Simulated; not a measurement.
**Charge state +1 of H_i (bond centre, by Br) in LiBr (Fm-3m)**

Aim: the structure, spin and electronic states of H_i (bond centre, by Br) in LiBr (Fm-3m) with charge +1. The model is a cell of 54 host atoms with 1 H put in.

Method: plane-wave PAW DFT, PBE; relaxation and single points of a defect supercell at fixed charge in a uniform background.

## (1) The structure

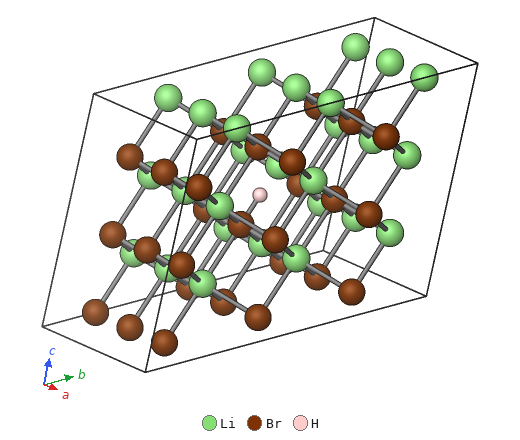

The cell as given, slightly off an axis (lithium green, bromine brown, hydrogen pink).

The cell holds 55 atoms: 27 Li, 27 Br and 1 H. Its edges and angles: a = 11.686 Å, b = 11.686 Å, c = 11.686 Å, α = 60.0°, β = 60.0°, γ = 60.0°. It derives from LiBr (space group Fm-3m). Nearest the centre at fractional (0.417, 0.583, 0.583): H55 at 0.00 Å, Br28 at 1.38 Å, Li35 at 1.38 Å, Li51 at 3.08 Å, Li47 at 3.08 Å, Li29 at 3.08 Å, Li33 at 3.08 Å, Br16 at 3.08 Å. The cell carries charge +1.

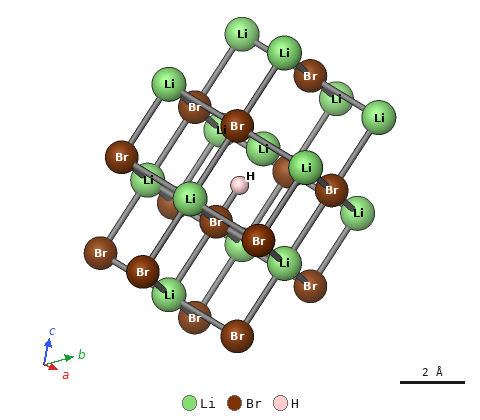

The atoms within 5 Å of the centre.

As a file:

```xyz
55
Lattice="0.0000 8.2633 8.2633 8.2633 0.0000 8.2633 8.2633 8.2633 0.0000" Properties=species:S:1:pos:R:3 pbc="T T T"
Li    0.0000    0.0000    0.0000
Br    2.7544    2.7544    2.7544
Li    2.7544    2.7544    0.0000
Br    5.5089    5.5089    2.7544
Li    5.5089    5.5089    0.0000
Br    8.2633    8.2633    2.7544
Li    2.7544    0.0000    2.7544
Br    5.5089    2.7544    5.5089
Li    5.5089    2.7544    2.7544
Br    8.2633    5.5089    5.5089
Li    8.2633    5.5089    2.7544
Br   11.0178    8.2633    5.5089
Li    5.5089    0.0000    5.5089
Br    8.2633    2.7544    8.2633
Li    8.2633    2.7544    5.5089
Br   11.0178    5.5089    8.2633
Li   11.0178    5.5089    5.5089
Br   13.7722    8.2633    8.2633
Li    0.0000    2.7544    2.7544
Br    2.7544    5.5089    5.5089
Li    2.7544    5.5089    2.7544
Br    5.5089    8.2633    5.5089
Li    5.5089    8.2633    2.7544
Br    8.2633   11.0178    5.5089
Li    2.7544    2.7544    5.5089
Br    5.5089    5.5089    8.2633
Li    5.5089    5.5089    5.5089
Br    8.2633    8.2633    8.2633
Li    8.2633    8.2633    5.5089
Br   11.0178   11.0178    8.2633
Li    5.5089    2.7544    8.2633
Br    8.2633    5.5089   11.0178
Li    8.2633    5.5089    8.2633
Br   11.0178    8.2633   11.0178
Li   11.0178    8.2633    8.2633
Br   13.7722   11.0178   11.0178
Li    0.0000    5.5089    5.5089
Br    2.7544    8.2633    8.2633
Li    2.7544    8.2633    5.5089
Br    5.5089   11.0178    8.2633
Li    5.5089   11.0178    5.5089
Br    8.2633   13.7722    8.2633
Li    2.7544    5.5089    8.2633
Br    5.5089    8.2633   11.0178
Li    5.5089    8.2633    8.2633
Br    8.2633   11.0178   11.0178
Li    8.2633   11.0178    8.2633
Br   11.0178   13.7722   11.0178
Li    5.5089    5.5089   11.0178
Br    8.2633    8.2633   13.7722
Li    8.2633    8.2633   11.0178
Br   11.0178   11.0178   13.7722
Li   11.0178   11.0178   11.0178
Br   13.7722   13.7722   13.7722
H     9.6405    8.2633    8.2633
```

Screening for the image-charge correction: ε∞ = 3.56, ε0 = 12.63, from a response run on this crystal (DFPT, PBEsol) at that run's own cell.

The cell's shortest repeat is 11.7 Å.

## (2) Relaxing the atoms, PBE

Each atom starts 0.05 Å or so off its site in a random direction: a symmetric start keeps its symmetry, and would miss off-centre moves and Jahn–Teller distortions. Forces are taken at the zone centre alone. The cell holds 1 electron fewer than the neutral one, with a uniform background that keeps it neutral on the whole.

Contents of qp1.relax_smeared/input.yaml:

```yaml
crystal:
  lattice:
    - [0.0, 2.75444022, 2.75444022]
    - [2.75444022, 0.0, 2.75444022]
    - [2.75444022, 2.75444022, 0.0]
  atoms:
    - { symbol: Li, position: [0.0, 0.0, 0.0] }
    - { symbol: Br, position: [0.5, 0.5, 0.5] }
  supercell: [3, 3, 3]
  defects:
    - { interstitial: { symbol: H, position: [0.416667, 0.583333, 0.583333] } }
total_charge: 1
basis:
  ecutwfc: 420
  xc_grid: 2
hamiltonian:
  xc: pbe
kpoints:
  mp_grid: { grid: [1, 1, 1] }
scf:
  occupations: { method: fermi_dirac, width: 0.01 }
  max_iter: 80
output:
  forces: true
  charged_corrections: { epsilon: 3.56, static_epsilon: 12.63 }
relax:
  f_tol: 0.01
  max_steps: 80
  random_displacement: { amplitude: 0.05, seed: 7 }
checkpoint:
  write: "../qp1.relax_smeared.run"
  compress: false
  write_wavefunctions: true
  write_every: 100000
```

Command:

```console
> dft run input.yaml --threads 4 --pin off --max-ram 7536MiB --backend cpu --events-out ev --progress --plain --runs-dir out
```

Numbers of over 12 decimals in the logs are rounded to 6 here.

The program printed:

```text
[... repeated set-up lines and file paths are left out, and long positions are rounded to six places ...]
Engine: dft, aarch64-unknown-linux-gnu
Pseudopotentials: kind: paw
Pseudopotential: Li, paw, valence charge 3, recommended cutoff 420 eV (normal), Li.paw
Pseudopotential: Br, paw, valence charge 7, recommended cutoff 420 eV (normal), Br.paw
Pseudopotential: H, paw, valence charge 1, recommended cutoff 420 eV (normal), H.paw
Functional definition: PBE
  parameter kappa = 0.804
  parameter beta = 0.066725
  exchange = pbe_x(kappa = kappa, mu = beta*pi^2/3)
  correlation = pbe_c(beta = beta)
Crystal: 55 atoms, lattice volume = 1128.480 Å³
Basis set: ecut = 420 eV, 22123 PW (Γ), exchange–correlation on 160×160×160 points (8 copies of the dense FFT grid, shifted against one another)
Bands: 190, of which v1, the nominal top of the filled ones, is band 135 counted from 1 (134 counted from 0)
Symmetry: 1 space group operations
k-points: 1
Non-local potential: Li, projectors of the file, l = 0: 3, l = 1: 2, l = 2: 1
Non-local potential: Br, projectors of the file, l = 0: 2, l = 1: 2, l = 2: 2
Non-local potential: H, projectors of the file, l = 0: 2, l = 1: 1
PAW form: soft (Blöchl's): semilocal exchange-correlation on the pseudo side does not see the compensation charge
PAW one-centre angular grid: Li, 110 points (default); XC on 64 Gauss nodes
PAW one-centre angular grid: Br, 110 points (default); XC on 64 Gauss nodes
PAW one-centre angular grid: H, 110 points (default); XC on 64 Gauss nodes
Initial density: superposition of atomic densities (neutral atoms scaled as one to the charged cell's electrons: chi_scale 0, normalization atom), corrected by the library's trained network
Initial wavefunctions: pseudopotential atomic-orbital guess
Functional: x = pbe(κ = 0.804, μ = 0.219515), c = pbe(β = 0.066725)
SCF iter   1: F=—  HF=-80770.288884 eV  |F-HF|=—  |Δ(HF+E_count)|=         —  Δρ=3.57e-3  dr2=3.61e-1  ethr=1.77e-3  ⟨swp⟩=9.0  Hψ=993  notcnv=0  defer=32
preconditioner: auto → Resta (q_TF=auto, 2.150 Å⁻¹)  ε∞=2.9  [insulator: Δε(μ)=3.302 eV  Ē_g=11.719 eV  σ=0.010 eV  W_gap=1.00  n_scr=168 (ndim 8)  ℏωp=16.2 eV  f_vac=0.000  D(μ)=0.00/eV (n_scr^D=0)  ε∞_Penn≈2.9]
SCF iter   2: F=—  HF=-80770.188182 eV  |F-HF|=—  |Δ(HF+E_count)|=   1.01e-1  Δρ=1.67e-3  dr2=7.60e-2  ethr=1.34e-4  ⟨swp⟩=3.0  Hψ=312  notcnv=0  defer=46
SCF iter   3: F=—  HF=-80770.163068 eV  |F-HF|=—  |Δ(HF+E_count)|=   2.51e-2  Δρ=4.92e-4  dr2=5.63e-3  ethr=2.82e-5  ⟨swp⟩=4.0  Hψ=292  notcnv=0  defer=49
SCF iter   4: F=—  HF=-80770.162419 eV  |F-HF|=—  |Δ(HF+E_count)|=   6.48e-4  Δρ=1.16e-4  dr2=2.80e-4  ethr=2.08e-6  ⟨swp⟩=3.0  Hψ=447  notcnv=0  defer=49
SCF iter   5: F=—  HF=-80770.163285 eV  |F-HF|=—  |Δ(HF+E_count)|=   8.66e-4  Δρ=3.38e-5  dr2=1.61e-5  ethr=1.04e-7  ⟨swp⟩=3.0  Hψ=240  notcnv=0  defer=49
SCF iter   6: F=-80770.163294 eV  HF=-80770.163293 eV  |F-HF|=1.94e-7  |Δ(HF+E_count)|=   8.03e-6  Δρ=6.02e-6  dr2=5.77e-7  ethr=9.26e-10  ⟨swp⟩=6.0  Hψ=614  notcnv=0
SCF 1 converged in 6 iterations: F = -80770.163294 eV  dr2 = 5.77e-7
  greatest PAW one-centre occupation: 1.000 electrons in one spin orbital (limit 2), on the Li atom at site 10 (counted from 0), in its partial waves of l = 0
relax step   1: F+E_penalty+E_count = -80770.16329356 eV  Δ(F+E_penalty+E_count) = +0.000e0 eV  max|allowed force component| = 3.425e0 eV/Å  Δτ_max = 0.0000 Å  (6 SCF iters, dr2 threshold 2.50e-6 eV, accepted)
[... the SCF cycles and remarks between the steps are left out from here to the last step ...]
relax step   2: F+E_penalty+E_count = -80771.33957207 eV  Δ(F+E_penalty+E_count) = -1.176e0 eV  max|allowed force component| = 2.042e0 eV/Å  Δτ_max = 0.1910 Å  (5 SCF iters, dr2 threshold 1.00e-4 eV, accepted)
relax step   3: F+E_penalty+E_count = -80771.79181351 eV  Δ(F+E_penalty+E_count) = -4.522e-1 eV  max|allowed force component| = 1.268e0 eV/Å  Δτ_max = 0.2000 Å  (5 SCF iters, dr2 threshold 1.00e-4 eV, accepted)
relax step   4: F+E_penalty+E_count = -80772.05314381 eV  Δ(F+E_penalty+E_count) = -2.613e-1 eV  max|allowed force component| = 6.127e-1 eV/Å  Δτ_max = 0.1949 Å  (5 SCF iters, dr2 threshold 1.00e-4 eV, accepted)
relax step   5: F+E_penalty+E_count = -80772.13946579 eV  Δ(F+E_penalty+E_count) = -8.632e-2 eV  max|allowed force component| = 6.534e-1 eV/Å  Δτ_max = 0.1945 Å  (4 SCF iters, dr2 threshold 8.76e-5 eV, accepted)
relax step   6: F+E_penalty+E_count = -80772.22177864 eV  Δ(F+E_penalty+E_count) = -8.231e-2 eV  max|allowed force component| = 4.853e-1 eV/Å  Δτ_max = 0.1940 Å  (4 SCF iters, dr2 threshold 9.96e-5 eV, accepted)
relax step   7: F+E_penalty+E_count = -80772.31257651 eV  Δ(F+E_penalty+E_count) = -9.080e-2 eV  max|allowed force component| = 2.429e-1 eV/Å  Δτ_max = 0.1952 Å  (4 SCF iters, dr2 threshold 1.00e-4 eV, accepted)
relax step   8: F+E_penalty+E_count = -80772.40838221 eV  Δ(F+E_penalty+E_count) = -9.581e-2 eV  max|allowed force component| = 1.441e-1 eV/Å  Δτ_max = 0.2000 Å  (5 SCF iters, dr2 threshold 1.48e-5 eV, accepted)
relax step   9: F+E_penalty+E_count = -80772.46607814 eV  Δ(F+E_penalty+E_count) = -5.770e-2 eV  max|allowed force component| = 1.869e-1 eV/Å  Δτ_max = 0.1949 Å  (6 SCF iters, dr2 threshold 5.20e-6 eV, accepted)
relax step  10: F+E_penalty+E_count = -80772.46843938 eV  Δ(F+E_penalty+E_count) = -2.361e-3 eV  max|allowed force component| = 2.375e-1 eV/Å  Δτ_max = 0.1367 Å  (5 SCF iters, dr2 threshold 1.23e-5 eV, accepted)
relax step  11: F+E_penalty+E_count = -80772.48902536 eV  Δ(F+E_penalty+E_count) = -2.059e-2 eV  max|allowed force component| = 1.738e-2 eV/Å  Δτ_max = 0.0938 Å  (4 SCF iters, dr2 threshold 5.64e-5 eV, accepted)
relax step  12: F+E_penalty+E_count = -80772.48902683 eV  Δ(F+E_penalty+E_count) = -1.478e-6 eV  max|allowed force component| = 1.756e-2 eV/Å  Δτ_max = 0.0000 Å  (4 SCF iters, accepted)
relax step  13: F+E_penalty+E_count = -80772.48969643 eV  Δ(F+E_penalty+E_count) = -6.696e-4 eV  max|allowed force component| = 3.521e-3 eV/Å  Δτ_max = 0.0284 Å  (5 SCF iters, accepted)
SCF iter   1: F=—  HF=-80772.488934 eV  |F-HF|=—  |Δ(HF+E_count)|=         —  Δρ=4.10e-4  dr2=1.19e-3  ethr=5.01e-6  ⟨swp⟩=7.0  Hψ=538  notcnv=0  defer=46
SCF iter   2: F=—  HF=-80772.488896 eV  |F-HF|=—  |Δ(HF+E_count)|=   3.79e-5  Δρ=2.16e-4  dr2=3.16e-4  ethr=4.39e-7  ⟨swp⟩=2.0  Hψ=285  notcnv=0  defer=46
SCF iter   3: F=—  HF=-80772.488938 eV  |F-HF|=—  |Δ(HF+E_count)|=   4.17e-5  Δρ=2.03e-5  dr2=5.14e-6  ethr=1.17e-7  ⟨swp⟩=2.0  Hψ=238  notcnv=0  defer=46
SCF iter   4: F=—  HF=-80772.489850 eV  |F-HF|=—  |Δ(HF+E_count)|=   9.12e-4  Δρ=4.99e-6  dr2=3.41e-7  ethr=1.90e-9  ⟨swp⟩=2.0  Hψ=279  notcnv=0  defer=46
SCF iter   5: F=-80772.489850 eV  HF=-80772.489850 eV  |F-HF|=1.51e-9  |Δ(HF+E_count)|=   2.38e-7  Δρ=1.51e-6  dr2=3.69e-8  ethr=3.70e-11  ⟨swp⟩=6.0  Hψ=612  notcnv=0
SCF 14 converged in 5 iterations: F = -80772.489850 eV  dr2 = 3.69e-8
relax step  14: F+E_penalty+E_count = -80772.48985046 eV  Δ(F+E_penalty+E_count) = -1.540e-4 eV  max|allowed force component| = 3.563e-3 eV/Å  Δτ_max = 0.0236 Å  (5 SCF iters, accepted)
NSCF: frozen V_eff on 1 k-points
the band table was solved once a step of the walk had ended and its energy, with any forces and stress, was formed, with the checks that follow a solve (1096 applications of the Hamiltonian). They found nothing against the state; [...]
SCF converged after 5 iterations
Free energy (F): -80772.489850 eV
Harris-Foulkes:  -80772.489850 eV  (|F-HF|=1.51e-9)
Internal energy: -80772.489850 eV  (E = F + TS)
E sigma→0 (E₀):  -80772.489850 eV
Fermi energy:    4.325921 eV
--- Per-component energies (eV) ---
  E_band       = -2761.468912
  E_kinetic    = 4216.702810
  E_local      = -8505.242325  (includes V_loc(G=0)·N_el)
  E_nonlocal   = 1002.218882
  E_hartree    = 2191.111272
  E_xc         = -7455.287919
  E_vxc        = -3200.391520  (∫ρ·V_xc dr)
  E_paw        = -61225.464347  (= ΣΔE_a)
  E_vpaw       = -656.979242  (= ΣTr[D̂ρ^β])
  E_aug_tail   = -0.000684  (compensation charges beyond the density's cutoff)
  E_ewald      = -10996.527539
  E_smearing   = -0.000000  (= −TS)
  E_closure    = 0.000000  (closes the sum)
  E_deformation_potential = 10.549245  (in the stress; not in F)
  Σ components = -80772.489850   (vs F -80772.489850, Δ=0.00e0)
--- Forces (eV/Å), atoms counted from 1 ---
  atom   1  Li     0.00012567    -0.00044366    -0.00008326
  atom   2  Br     0.00071275     0.00013433    -0.00008996
  [... 9 atoms left out ...]
  atom  12  Br     0.00015753    -0.00029103    -0.00118668
  [... 15 atoms left out ...]
  atom  28  Br    -0.00150850     0.00136543     0.00045870
  atom  29  Li     0.00045135    -0.00017575     0.00001757
  atom  30  Br     0.00063730     0.00020174    -0.00015634
  [... 2 atoms left out ...]
  atom  33  Li    -0.00077867    -0.00040599    -0.00000869
  atom  34  Br     0.00019832    -0.00089084     0.00052799
  atom  35  Li     0.00028310     0.00073837     0.00018739
  [... 11 atoms left out ...]
  atom  47  Li    -0.00049226     0.00130105    -0.00015880
  [... 3 atoms left out ...]
  atom  51  Li     0.00037314    -0.00015584     0.00006452
  [... 3 atoms left out ...]
  atom  55  H      0.00103818    -0.00356176    -0.00018236
  max |Σ_I F_I| component: 4.69e-5 eV/Å
--- Charged-cell corrections in eV (Makov–Payne, q = +1.000 e, ε = 12.630) ---
  F (periodic)     = -80772.489850  (uncorrected; the corrections below are reported, never added to it)
  E_corr1          = +0.158147  (monopole, q²α_M/2εL)
  F Makov-Payne    = -80772.331704  (F + E_corr1; no measured alignment; for a localised charge, not one spread in a band: unchecked)
  no potential alignment in this run, which stands beside a crystal: run the host's input off dft write-host-input, and read the two finished runs by dft place-levels (neither reads a slab, a wire or a sheet, whose cell leaves a vacuum)
--- Band table (eV) ---
  k-point 0: bands = ["-42.4491", "-42.4490", "-42.4179", "-42.4177", [... 182 left out ...] "11.1727", "11.2359", "11.2430", "11.2452"]
--- Relaxed structure (14 steps of the walk, 14 accepted, 0 SCFs on fresh bases) ---
  F+E_penalty+E_count = -80772.48985046 eV   max|allowed force component| = 3.563e-3 eV/Å
  atoms:
    - { symbol: Li, position: [0.001588, -0.001807, 0.001500] }
    - { symbol: Br, position: [0.165590, 0.160221, 0.172735] }
    [... 9 atoms left out ...]
    - { symbol: Br, position: [0.167270, 0.498625, 0.838285] }
    [... 15 atoms left out ...]
    - { symbol: Br, position: [0.480511, 0.519200, 0.501668] }
    - { symbol: Li, position: [0.326367, 0.325315, 0.675562] }
    - { symbol: Br, position: [0.503571, 0.496205, 0.838533] }
    [... 2 atoms left out ...]
    - { symbol: Li, position: [0.333830, 0.665950, 0.298734] }
    - { symbol: Br, position: [0.501180, 0.832481, 0.504405] }
    - { symbol: Li, position: [0.333890, 0.665789, 0.704446] }
    [... 11 atoms left out ...]
    - { symbol: Li, position: [0.679134, 0.320661, 0.682680] }
    [... 3 atoms left out ...]
    - { symbol: Li, position: [0.674438, 0.673444, 0.327483] }
    [... 3 atoms left out ...]
    - { symbol: H, position: [0.334990, 0.664763, 0.501624] }
```

Elapsed: 54 s, on 4 threads of Arm Neoverse V1, shared host; peak memory 1.1 GiB.

Relaxation path:

```tsv
step	energy less that of the first step (eV)	largest force component (eV/Å)
1	0.0000	3.4251
2	-1.1763	2.0417
3	-1.6285	1.2684
4	-1.8899	0.6127
5	-1.9762	0.6534
6	-2.0585	0.4853
7	-2.1493	0.2429
8	-2.2451	0.1441
9	-2.3028	0.1869
10	-2.3051	0.2375
11	-2.3257	0.0174
12	-2.3257	0.0176
13	-2.3264	0.0035
14	-2.3266	0.0036
```

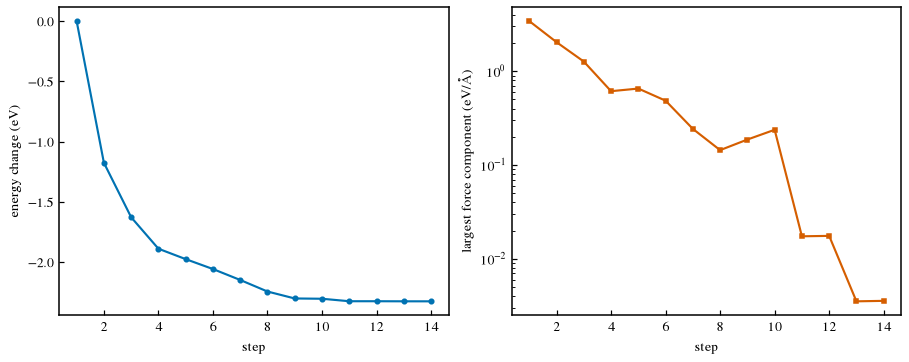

Energy and largest force along the relaxation.

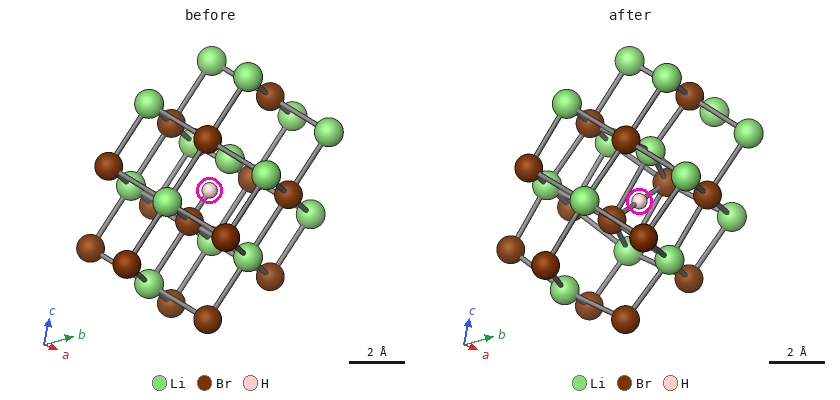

Before and after: the atoms that start within 5 Å of the centre. H55, which moves most, is ringed if it is among them.

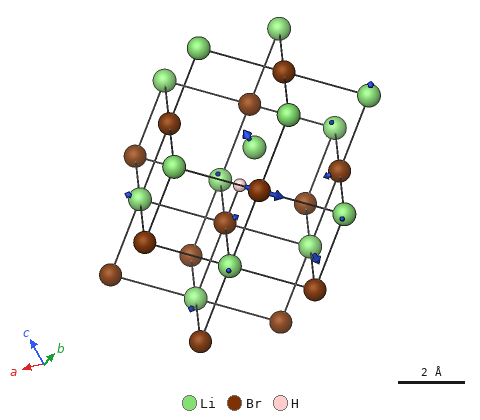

Displacements in the relaxation from the typed sites near the centre, scaled, the mean shift taken out; the longest in the cell stands for 1.34 Å.

The atoms that moved most (Å, from the sites as typed, ahead of the random displacement, the mean shift of all atoms taken out):

```tsv
atom	dx	dy	dz	length
H55	-0.007	-1.344	0.000	1.344
Li35	0.300	0.323	-0.001	0.441
Li33	-0.296	-0.276	0.000	0.405
Br16	-0.178	0.200	0.000	0.268
Li47	0.023	0.241	0.000	0.242
Li5	0.219	0.044	0.000	0.224
Br28	0.168	-0.141	0.000	0.220
Li45	-0.218	0.002	0.000	0.218
```

The largest force component ends at 0.0036 eV/Å, within the tolerance of 0.01 eV/Å. The energy fell by 2.33 eV, counted from the randomly displaced start.

Neighbours of H55 at the end:

```tsv
atom	distance (Å)
Br28	1.701
Br16	1.708
Li35	2.370
Li33	2.371
Br12	3.398
Br34	3.398
Br10	3.400
Br32	3.400
```

Among the atoms that came to bonding distance: Br16–H55 1.71 Å (from 3.08).

(Part 1 of 2 ends here.)

[Logs are printed without paths, hosts, clocks, repeated set-up lines and the standing remarks that a program may print on its own settings, such as how far it seeks lower states.]

[Hosts, paths, dates, database ids (printed as entryN), source tags and the programs' standing remarks are cut or masked in the printed files.]

[A defect's name tells the site on which it was built; relaxed atoms can leave that site.]

[For some hosts the program warned that the k-mesh of the response run may be too coarse for force constants and the static dielectric constant; such warnings are not shown here.]
